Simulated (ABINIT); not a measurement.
# CsPbF3 (Pm-3m): G0W0 with ABINIT, start to end, part 2 of 3

Aim: the G0W0 gap of CsPbF3 (Pm-3m) on PBEsol with spin-orbit coupling, step by step.

ABINIT 10.8.3; PBEsol and many-body steps on it, plane waves. Known limits of the many-body steps: not at the basis limit; screening head approximate; coarse k mesh.

So far. Step 2 (Ground state): The gap is direct, at (0.500, 0.500, 0.500).

### Step 3. Bands along the symmetry lines

Level of this step: DFT, PBEsol with spin-orbit coupling, plane waves, norm-conserving pseudopotentials (ABINIT).

Levels along a band path, at the cheap level, show where the edges lie and whether the meshes to come will hold them.

Input file run.abi:

```
acell 3*1.0 Angstrom
rprim 
  4.774800000000 0.000000000000 0.000000000000
  0.000000000000 4.774800000000 0.000000000000
  0.000000000000 0.000000000000 4.774800000000
ntypat 3
znucl 55 82 9
natom 5
typat 1 2 3 3 3
xred 
  0.500000000000 0.500000000000 0.500000000000
  0.000000000000 0.000000000000 0.000000000000
  0.500000000000 0.000000000000 0.000000000000
  0.000000000000 0.500000000000 0.000000000000
  0.000000000000 0.000000000000 0.500000000000
pp_dirpath "pseudos"
pseudos "Cs.upf, Pb.upf, F.upf"
ecut 36
nspinor 2
iscf -2
irdden 1
kptopt 0
nkpt 26
kpt 
  0.00000000 0.00000000 0.00000000
  0.00000000 0.12500000 0.00000000
  0.00000000 0.25000000 0.00000000
  0.00000000 0.37500000 0.00000000
  0.00000000 0.50000000 0.00000000
  0.12500000 0.50000000 0.00000000
  0.25000000 0.50000000 0.00000000
  0.37500000 0.50000000 0.00000000
  0.50000000 0.50000000 0.00000000
  0.37500000 0.37500000 0.00000000
  0.25000000 0.25000000 0.00000000
  0.12500000 0.12500000 0.00000000
  0.00000000 0.00000000 0.00000000
  0.12500000 0.12500000 0.12500000
  0.25000000 0.25000000 0.25000000
  0.37500000 0.37500000 0.37500000
  0.50000000 0.50000000 0.50000000
  0.37500000 0.50000000 0.37500000
  0.25000000 0.50000000 0.25000000
  0.12500000 0.50000000 0.12500000
  0.00000000 0.50000000 0.00000000
  0.50000000 0.50000000 0.50000000
  0.50000000 0.50000000 0.37500000
  0.50000000 0.50000000 0.25000000
  0.50000000 0.50000000 0.12500000
  0.50000000 0.50000000 0.00000000
istwfk *1
nband 68
nbdbuf 6
tolwfr 1e-08
nstep 40
prtwf 0
prtvol 0
indata_prefix "in"
outdata_prefix "out"
tmpdata_prefix "tmp"
```

Run with:

```sh
$ OMP_NUM_THREADS=1 mpirun -n 8 abinit run.abi > log
```

Numbers of over 12 decimals in the logs are rounded to 6 here.

The log of the run:

```text
.Version 10.8.3 of ABINIT. v10.8.2 released Aug 2026.

 Symmetries : space group Pm -3 m (#221); Bravais cP (primitive cubic)
[... echo of the input left out ...]
== DATASET  1 ==================================================================
-   mpi_nproc: 8, omp_nthreads: 1 (-1 if OMP is not activated)

--- !DatasetInfo
iteration_state: {dtset: 1, }
dimensions: {natom: 5, nkpt: 26, mband: 68, nsppol: 1, nspinor: 2, nspden: 1, mpw: 7624, }
cutoff_energies: {ecut:  36.0, pawecutdg:  -1.0, }
electrons: {nelect:   5.20000000E+01, charge:   0.00000000E+00, occopt:   1.00000000E+00, tsmear:   1.00000000E-02, }

 Real(R)+Recip(G) space primitive vectors, cartesian coordinates (Bohr,Bohr^-1):
 R(1)=  9.0230643  0.0000000  0.0000000  G(1)=  0.1108271  0.0000000  0.0000000
 R(2)=  0.0000000  9.0230643  0.0000000  G(2)=  0.0000000  0.1108271  0.0000000
 R(3)=  0.0000000  0.0000000  9.0230643  G(3)=  0.0000000  0.0000000  0.1108271
 Unit cell volume ucvol=  7.3461900E+02 bohr^3
 Angles (23,13,12)=  9.00000000E+01  9.00000000E+01  9.00000000E+01 degrees

 getcut: wavevector=  0.0000  0.0000  0.0000  ngfft=  50  50  50
         ecut(hartree)=     36.000   => boxcut(ratio)=   2.05163

--- Pseudopotential description ------------------------------------------------
- Cs Generated using ONCVPSP code by D. R. Hamann
- 55.00000   9.00000  180509                  znucl, zion, pspdat
12 -116133 3 -1 2384                          pspcod,pspxc,lmax,lloc,mmax
     nproj     2     4     4     2
     spin-orbit psp
        nprojso     4     4     4
  pspatm : epsatm=   22.12317220
         --- l  ekb(1:nproj) -->
             0    0.766533    6.213386
             1    6.294918    0.798812    0.024117    0.000128
             2    3.781903    0.916274    0.004041    0.000060
             3   -9.231504   -2.458610
  spin-orbit 1   -0.607116    0.409880    0.111045   -0.002249
  spin-orbit 2    0.151129   -0.067943    0.022411   -0.001632
  spin-orbit 3    0.009571    0.004890   -0.000260   -0.000079
 pspatm: atomic psp has been read  and splines computed

- Pb Generated using ONCVPSP code by D. R. Hamann
- 82.00000  22.00000  180509                  znucl, zion, pspdat
12 -116133 2 -1 1760                          pspcod,pspxc,lmax,lloc,mmax
     nproj     2     4     4     0
     spin-orbit psp
        nprojso     4     4     0
  pspatm : epsatm=   27.25424621
         --- l  ekb(1:nproj) -->
             0    2.130668   16.697763
             1    7.396435    1.291849    0.012601    0.004016
             2    3.403104    0.428771    0.001368    0.000153
  spin-orbit 1    1.480451   -0.577089    0.097468   -0.023225
  spin-orbit 2    0.180442   -0.057075    0.015757   -0.000838
 pspatm: atomic psp has been read  and splines computed

- F Generated using ONCVPSP code by D. R. Hamann
-  9.00000   7.00000  180509                  znucl, zion, pspdat
[...]
4.3940E-01  4.3955E-01
[...]
Non-SCF case, kpt   25 (  0.50000  0.50000  0.12500), residuals and eigenvalues=
[...]
4.6810E-01  4.6931E-01
 Non-SCF case, kpt   26 (  0.50000  0.50000  0.00000), residuals and eigenvalues=
[...]
3.0623E-01  3.0623E-01  3.5747E-01  3.5747E-01  3.6573E-01  3.6573E-01
  3.7336E-01  3.7336E-01  4.0139E-01  4.0139E-01  4.0238E-01  4.0238E-01
  4.6916E-01  4.7052E-01

--- !ResultsGS
iteration_state: {dtset: 1, }
comment   : Summary of ground state results
lattice_vectors:
- [  9.0230643,   0.0000000,   0.0000000, ]
- [  0.0000000,   9.0230643,   0.0000000, ]
- [  0.0000000,   0.0000000,   9.0230643, ]
lattice_lengths: [   9.02306,    9.02306,    9.02306, ]
lattice_angles: [ 90.000,  90.000,  90.000, ] # degrees, (23, 13, 12)
lattice_volume:   7.3461900E+02
convergence: {deltae:  0.000E+00, res2:  0.000E+00, residm:  9.995E-09, diffor:  0.000E+00, }
etotal    :  -3.07145298E+02
entropy   :   0.00000000E+00
fermie    :   1.56928104E-01
cartesian_stress_tensor: null
pressure_GPa: null
xred      :
- [  5.0000E-01,   5.0000E-01,   5.0000E-01, Cs]
- [  0.0000E+00,   0.0000E+00,   0.0000E+00, Pb]
- [  5.0000E-01,   0.0000E+00,   0.0000E+00,  F]
- [  0.0000E+00,   5.0000E-01,   0.0000E+00,  F]
- [  0.0000E+00,   0.0000E+00,   5.0000E-01,  F]
cartesian_forces: null
force_length_stats: {min: null, max: null, mean: null, }

 Integrated electronic density in atomic spheres:
 ------------------------------------------------
 Atom  Sphere_radius  Integrated_density
[...]
================================================================================

 ----iterations are completed or convergence reached----

 Mean square residual over all n,k,spin=   65.293E-10; max=  99.953E-10
 reduced coordinates (array xred) for    5 atoms
[...]
0.000000000000      0.500000000000      0.000000000000
       0.000000000000      0.000000000000      0.500000000000

 cartesian coordinates (angstrom) at end:
[...]
length scales=  1.889726125908  1.889726125908  1.889726125908 bohr
              =  1.000000000000  1.000000000000  1.000000000000 angstroms
 prteigrs : about to open file out_EIG
 Eigenvalues (hartree) for nkpt=  26  k points:
 kpt#   1, nband= 68, wtk=  1.00000, kpt=  0.0000  0.0000  0.0000 (reduced coord)
[...]
kpt#   2, nband= 68, wtk=  1.00000, kpt=  0.0000  0.1250  0.0000 (reduced coord)
[...]
kpt#   3, nband= 68, wtk=  1.00000, kpt=  0.0000  0.2500  0.0000 (reduced coord)
[...]
kpt#  25, nband= 68, wtk=  1.00000, kpt=  0.5000  0.5000  0.1250 (reduced coord)
[...]
0.41070    0.41070    0.46810    0.46931
 kpt#  26, nband= 68, wtk=  1.00000, kpt=  0.5000  0.5000  0.0000 (reduced coord)
[...]
0.02372    0.02372    0.12103    0.12103    0.25556    0.25556    0.30623    0.30623
   0.35747    0.35747    0.36573    0.36573    0.37336    0.37336    0.40139    0.40139
   0.40238    0.40238    0.46916    0.47052

== END DATASET(S) ==============================================================
================================================================================

 -outvars: echo values of variables after computation  --------
            nband          68
             nkpt          26
          spgroup         221
 [... the other variables as echoed above ...]

 Calculation completed.
```

Run time: 4 min. Hardware: 8 MPI ranks of Arm Neoverse V1, shared host; peak memory 1.1 GiB; 32 min of CPU time.

This step gave:

- gap: 1.454 eV
- k of the valence top: 0.5, 0.5, 0.5
- k of the conduction bottom: 0.5, 0.5, 0.5
- least direct gap: 1.454 eV

The gap is 1.454 eV, as in the run before at this level.

The electronic bands at the labelled points (eV, zero at the top of the highest filled band):

| point | band 49 | band 50 | band 51 | band 52 | band 53 | band 54 | band 55 | band 56 |
| --- | --- | --- | --- | --- | --- | --- | --- | --- |
| Γ | -3.74 | -3.74 | -3.74 | -3.74 | 4.36 | 4.36 | 4.47 | 4.47 |
| X | -3.83 | -3.83 | -2.10 | -2.10 | 2.79 | 2.79 | 4.75 | 4.75 |
| M | -3.62 | -3.62 | -0.98 | -0.98 | 2.68 | 2.68 | 4.06 | 4.06 |
| Γ | -3.74 | -3.74 | -3.74 | -3.74 | 4.36 | 4.36 | 4.47 | 4.47 |
| R | -3.61 | -3.61 | 0.00 | 0.00 | 1.45 | 1.45 | 2.86 | 2.86 |
| X | -3.83 | -3.83 | -2.10 | -2.10 | 2.79 | 2.79 | 4.75 | 4.75 |
| jump to R | -3.61 | -3.61 | 0.00 | 0.00 | 1.45 | 1.45 | 2.86 | 2.86 |
| M | -3.62 | -3.62 | -0.98 | -0.98 | 2.68 | 2.68 | 4.06 | 4.06 |

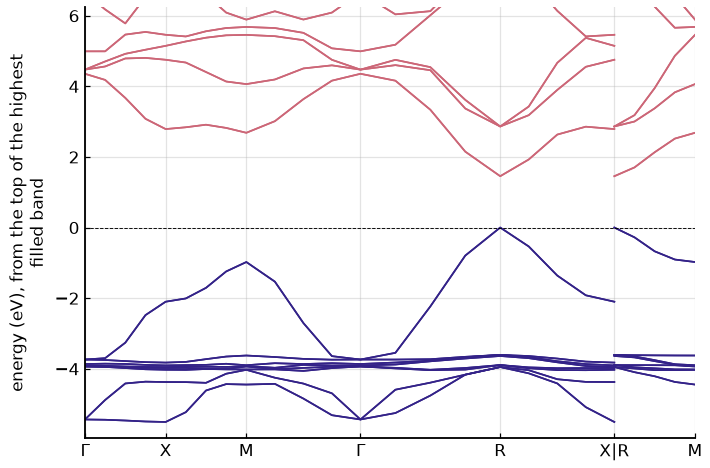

Electronic bands along the path; lines of filled and empty bands in two colours.

### Step 4. Empty states on the mesh, 2×2×2 mesh, 172 bands

The sums over transitions need many empty states on a uniform mesh; this step solves for them.

Input file run.abi:

```
acell 3*1.0 Angstrom
rprim 
  4.774800000000 0.000000000000 0.000000000000
  0.000000000000 4.774800000000 0.000000000000
  0.000000000000 0.000000000000 4.774800000000
ntypat 3
znucl 55 82 9
natom 5
typat 1 2 3 3 3
xred 
  0.500000000000 0.500000000000 0.500000000000
  0.000000000000 0.000000000000 0.000000000000
  0.500000000000 0.000000000000 0.000000000000
  0.000000000000 0.500000000000 0.000000000000
  0.000000000000 0.000000000000 0.500000000000
pp_dirpath "pseudos"
pseudos "Cs.upf, Pb.upf, F.upf"
ecut 36
nspinor 2
ngkpt 2 2 2
nshiftk 1
shiftk 0 0 0
kptopt 1
chksymbreak 0
iscf -2
irdden 1
istwfk *1
nband 172
nbdbuf 14
tolwfr 1e-09
nstep 60
prtvol 0
indata_prefix "in"
outdata_prefix "out"
tmpdata_prefix "tmp"
```

The log of the run:

```text
.Version 10.8.3 of ABINIT. v10.8.2 released Aug 2026.

 Symmetries : space group Pm -3 m (#221); Bravais cP (primitive cubic)
[... echo of the input left out ...]
== DATASET  1 ==================================================================
-   mpi_nproc: 8, omp_nthreads: 1 (-1 if OMP is not activated)
-    --> not optimal distribution: autoparal keyword recommended in input file <--

--- !DatasetInfo
iteration_state: {dtset: 1, }
dimensions: {natom: 5, nkpt: 4, mband: 172, nsppol: 1, nspinor: 2, nspden: 1, mpw: 7624, }
cutoff_energies: {ecut:  36.0, pawecutdg:  -1.0, }
electrons: {nelect:   5.20000000E+01, charge:   0.00000000E+00, occopt:   1.00000000E+00, tsmear:   1.00000000E-02, }

 Real(R)+Recip(G) space primitive vectors, cartesian coordinates (Bohr,Bohr^-1):
 R(1)=  9.0230643  0.0000000  0.0000000  G(1)=  0.1108271  0.0000000  0.0000000
 R(2)=  0.0000000  9.0230643  0.0000000  G(2)=  0.0000000  0.1108271  0.0000000
 R(3)=  0.0000000  0.0000000  9.0230643  G(3)=  0.0000000  0.0000000  0.1108271
 Unit cell volume ucvol=  7.3461900E+02 bohr^3
 Angles (23,13,12)=  9.00000000E+01  9.00000000E+01  9.00000000E+01 degrees

 getcut: wavevector=  0.0000  0.0000  0.0000  ngfft=  50  50  50
         ecut(hartree)=     36.000   => boxcut(ratio)=   2.05163

--- Pseudopotential description ------------------------------------------------
- Cs Generated using ONCVPSP code by D. R. Hamann
- 55.00000   9.00000  180509                  znucl, zion, pspdat
12 -116133 3 -1 2384                          pspcod,pspxc,lmax,lloc,mmax
     nproj     2     4     4     2
     spin-orbit psp
        nprojso     4     4     4
  pspatm : epsatm=   22.12317220
         --- l  ekb(1:nproj) -->
             0    0.766533    6.213386
             1    6.294918    0.798812    0.024117    0.000128
             2    3.781903    0.916274    0.004041    0.000060
             3   -9.231504   -2.458610
  spin-orbit 1   -0.607116    0.409880    0.111045   -0.002249
  spin-orbit 2    0.151129   -0.067943    0.022411   -0.001632
  spin-orbit 3    0.009571    0.004890   -0.000260   -0.000079
 pspatm: atomic psp has been read  and splines computed

- Pb Generated using ONCVPSP code by D. R. Hamann
- 82.00000  22.00000  180509                  znucl, zion, pspdat
12 -116133 2 -1 1760                          pspcod,pspxc,lmax,lloc,mmax
     nproj     2     4     4     0
     spin-orbit psp
        nprojso     4     4     0
  pspatm : epsatm=   27.25424621
         --- l  ekb(1:nproj) -->
             0    2.130668   16.697763
             1    7.396435    1.291849    0.012601    0.004016
             2    3.403104    0.428771    0.001368    0.000153
  spin-orbit 1    1.480451   -0.577089    0.097468   -0.023225
  spin-orbit 2    0.180442   -0.057075    0.015757   -0.000838
 pspatm: atomic psp has been read  and splines computed

- F Generated using ONCVPSP code by D. R. Hamann
[...]
4.32E-10  9.18E-10  4.69E-10  5.34E-10  1.66E-10  2.53E-10  7.50E-10  9.69E-10
  3.14E-10  5.04E-10  1.81E-10  2.73E-10  3.60E-10  6.07E-10  1.45E-10  9.69E-10
  3.61E-10  4.61E-10  6.57E-10  9.17E-10  6.64E-10  8.92E-10  1.74E-10  3.20E-10
[...]
6.99E-05  8.90E-05  6.19E-06  6.30E-05
 -4.9301E+00 -4.9301E+00 -3.4036E+00 -3.4036E+00 -2.5801E+00 -2.5801E+00
 -2.5801E+00 -2.5801E+00 -6.7797E-01 -6.7797E-01 -6.7073E-01 -6.7073E-01
 -6.7073E-01 -6.7073E-01 -6.2042E-01 -6.2042E-01 -4.8112E-01 -4.8112E-01
[...]
1.2807E+00  1.2807E+00  1.2807E+00  1.2807E+00  1.2949E+00  1.2949E+00
  1.2949E+00  1.2949E+00  1.3425E+00  1.3426E+00  1.3427E+00  1.3428E+00
  1.3438E+00  1.3442E+00  1.3487E+00  1.3492E+00
 prteigrs : prtvol=0 or 1, do not print more k-points.

--- !ResultsGS
iteration_state: {dtset: 1, }
comment   : Summary of ground state results
lattice_vectors:
- [  9.0230643,   0.0000000,   0.0000000, ]
- [  0.0000000,   9.0230643,   0.0000000, ]
- [  0.0000000,   0.0000000,   9.0230643, ]
lattice_lengths: [   9.02306,    9.02306,    9.02306, ]
lattice_angles: [ 90.000,  90.000,  90.000, ] # degrees, (23, 13, 12)
lattice_volume:   7.3461900E+02
convergence: {deltae:  0.000E+00, res2:  0.000E+00, residm:  9.848E-10, diffor:  0.000E+00, }
etotal    :  -3.07145298E+02
entropy   :   0.00000000E+00
fermie    :   1.56928104E-01
cartesian_stress_tensor: null
pressure_GPa: null
xred      :
- [  5.0000E-01,   5.0000E-01,   5.0000E-01, Cs]
- [  0.0000E+00,   0.0000E+00,   0.0000E+00, Pb]
- [  5.0000E-01,   0.0000E+00,   0.0000E+00,  F]
- [  0.0000E+00,   5.0000E-01,   0.0000E+00,  F]
- [  0.0000E+00,   0.0000E+00,   5.0000E-01,  F]
cartesian_forces: null
force_length_stats: {min: null, max: null, mean: null, }

 Integrated electronic density in atomic spheres:
 ------------------------------------------------
 Atom  Sphere_radius  Integrated_density
[...]
================================================================================

 ----iterations are completed or convergence reached----

 Mean square residual over all n,k,spin=   49.099E-11; max=  98.482E-11
 reduced coordinates (array xred) for    5 atoms
[...]
0.000000000000      0.500000000000      0.000000000000
       0.000000000000      0.000000000000      0.500000000000

 cartesian coordinates (angstrom) at end:
    1      2.387400     2.387400     2.387400
[...]
5      0.000000     0.000000     2.387400
 length scales=  1.889726125908  1.889726125908  1.889726125908 bohr
              =  1.000000000000  1.000000000000  1.000000000000 angstroms
 prteigrs : about to open file out_EIG
 Eigenvalues (hartree) for nkpt=   4  k points:
 kpt#   1, nband=172, wtk=  0.12500, kpt=  0.0000  0.0000  0.0000 (reduced coord)
[...]
1.22200    1.22200    1.24672    1.24672    1.28067    1.28067    1.28067    1.28067
   1.29495    1.29495    1.29495    1.29495    1.34255    1.34262    1.34270    1.34283
   1.34378    1.34422    1.34866    1.34916
 prteigrs : prtvol=0 or 1, do not print more k-points.

== END DATASET(S) ==============================================================
================================================================================

 -outvars: echo values of variables after computation  --------
            nband         172
             nkpt           4
          spgroup         221
 [... the other variables as echoed above ...]

 Calculation completed.
```

Wall time 3 min (8 MPI ranks); peak memory 0.76 GiB.

Numbers from this step:

```yaml
gap: 1.454 eV
k_of_the_valence_top: 0.5, 0.5, 0.5
k_of_the_conduction_bottom: 0.5, 0.5, 0.5
least_direct_gap: 1.454 eV
k_points_computed: 4
lowest_point_of_the_top_converged_band_above_the_valence_top: 29.28 eV
```

On this mesh the gap is 1.454 eV.

### Step 5. Screening, 2×2×2 mesh, 158 bands, screening to 98 eV

The RPA dielectric matrix is built and inverted for each q.

This step: RPA screening on PBEsol with spin-orbit coupling, plane waves, norm-conserving pseudopotentials.

Changes to run.abi since step 4:

```diff
@@ -24,10 +24,11 @@
 chksymbreak 0
-iscf -2
-irdden 1
 istwfk *1
-nband 172
-nbdbuf 14
-tolwfr 1e-09
-nstep 60
-prtvol 0
+occopt 1
+irdwfk 1
+optdriver 3
+nband 158
+ecuteps 3.6
+inclvkb 0
+awtr 1
+symchi 1
 indata_prefix "in"
```

The log of the run:

```text
.Version 10.8.3 of ABINIT. v10.8.2 released Aug 2026.

 Symmetries : space group Pm -3 m (#221); Bravais cP (primitive cubic)
[... echo of the input left out ...]
== DATASET  1 ==================================================================
-   mpi_nproc: 8, omp_nthreads: 1 (-1 if OMP is not activated)

--- !DatasetInfo
iteration_state: {dtset: 1, }
dimensions: {natom: 5, nkpt: 4, mband: 158, nsppol: 1, nspinor: 2, nspden: 1, mpw: 7624, }
cutoff_energies: {ecut:  36.0, pawecutdg:  -1.0, }
electrons: {nelect:   5.20000000E+01, charge:   0.00000000E+00, occopt:   1.00000000E+00, tsmear:   1.00000000E-02, }

 SCREENING: Calculation of the susceptibility and dielectric matrices

 Based on a program developped by R.W. Godby, V. Olevano, G. Onida, and L. Reining.
 Incorporated in ABINIT by V. Olevano, G.-M. Rignanese, and M. Torrent.
.Using double precision arithmetic ; gwpc =  8

[... cell and pseudopotentials left out ...]
--------------------------------------------------------------------------------

 ==== K-mesh for the wavefunctions ====
 Number of points in the irreducible wedge :     4
[... list of points left out ...]
 Together with 48 symmetry operations and time-reversal symmetry
 yields     8 points in the full Brillouin Zone.

 ==== Q-mesh for the screening function ====
 Number of points in the irreducible wedge :     4
[... list of points left out ...]
 Together with 48 symmetry operations and time-reversal symmetry
 yields     8 points in the full Brillouin Zone.

 setmesh: FFT mesh size selected  =    32x   32x   32
          total number of points  =        32768

 vcoul_init : cutoff-mode = AUXILIARY_FUNCTION
 q-points for optical limit:   1
     1)      0.000010    0.000020    0.000030

- screening: taking advantage of time-reversal symmetry
- Maximum band index for partially occupied states nbvw = 52
- Remaining bands to be divided among processors   nbcw = 106
- Number of bands treated by each node ~13

 Number of electrons calculated from density =   52.0000; Expected =   52.0000
 average of density, n =  0.070785
 r_s =    1.4997
 omega_plasma =   25.6641 [eV]

 calculating chi0 at frequencies [eV] :
  1    0.000000E+00    0.000000E+00
  2    0.000000E+00    2.566411E+01

--------------------------------------------------------------------------------
  q-point number  1        q = ( 0.000000, 0.000000, 0.000000) [r.l.u.]
--------------------------------------------------------------------------------
[... chi0 elements left out ...]
 For q-point:  0.000010 0.000020 0.000030
  dielectric constant =   7.6179
  dielectric constant without local fields =   8.5717

  Average fulfillment of the sum rule on Im[epsilon] for q-point    1 :     33.83  [%]
[... wings left out ...]
  q-point number  2        q = ( 0.500000, 0.000000, 0.000000) [r.l.u.]
--------------------------------------------------------------------------------
[... chi0 elements left out ...]
  Average fulfillment of the sum rule on Im[epsilon] for q-point    2 :     42.97  [%]

 [... 2 further q-points ...]
```

Elapsed: 23 s, on 8 MPI ranks; peak memory 3.2 GiB; 3 min of CPU time.

This step gave:

- ε∞ with local fields, on this mesh, along the program's q direction: 7.618
- the same without local fields: 8.572
- plasma frequency: 25.66 eV
- plane waves in the screening matrix: 251

Local fields lower ε∞ by 11 %. On a Γ-centred mesh this coarse the value itself is usually too large, while a short band sum pulls it down.

(Part 2 of 3 ends here.)

[Paths, hosts, dates, memory and timing lines, banners, echoed tables and standing remarks are left out of the program output.]

[Logs are printed without paths, hosts, clocks, repeated set-up lines and the standing remarks that a program may print on its own settings, such as how far it seeks lower states.]

[Runs of the session that timed out or met a known fault of the program may be left out.]

[Hosts, paths, dates, database ids (printed as entryN), source tags and the programs' standing remarks are cut or masked in the printed files.]

[G0W0 gaps are taken among the corrected bands and points alone; a level outside them can change the order at an edge.]

[Where the unnamed code stands beside ABINIT at settings called matched, ABINIT's density can come from a denser mesh and the files from another edition; pairs whose starting gaps differed by over 0.03 eV were left out, so agreement reads better than it is.]
